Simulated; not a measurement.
# Electron bands of GdAu₂Si₂ by spin

GdAu₂Si₂, tetragonal, space group I4/mmm (No. 139), a = 4.243 Å and c = 10.165 Å. Computed with LDA+U (a plane-wave cutoff of 420 eV and 14 × 14 × 14 k-points). The cell of 5 atoms carries a moment of 7.10 μB. Zero is the Fermi level, the same for both spins.

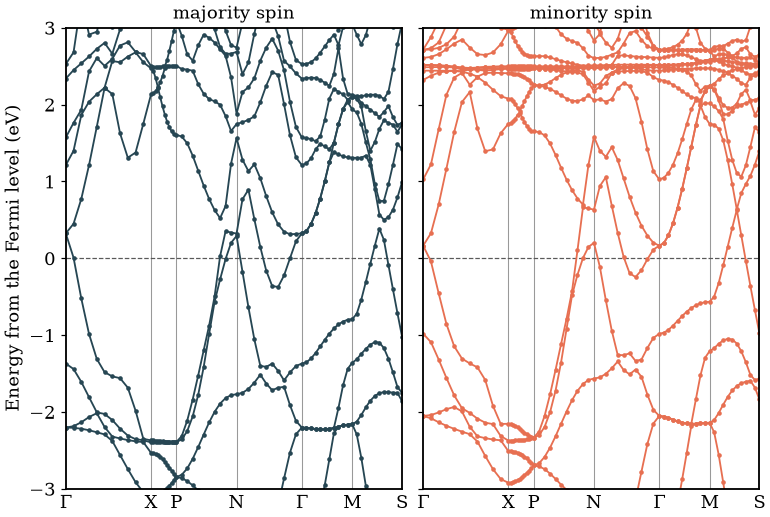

Two majority bands cross the Fermi level. Two minority bands cross the Fermi level. The bands are those of this one magnetic state; whether another order of the moments lies lower isn't tested here. The run leaves out spin–orbit coupling, which for Au splits and shifts bands noticeably.

Cost of the run (SCF, bands and DOS, LDA+U, spin-polarised, GdSi2Au2, 5 atoms, k-mesh 14×14×14, cutoff 420 eV, dense mesh 18×18×18): 2.6 min of wall time on 2 threads of Arm Neoverse V2, shared host.
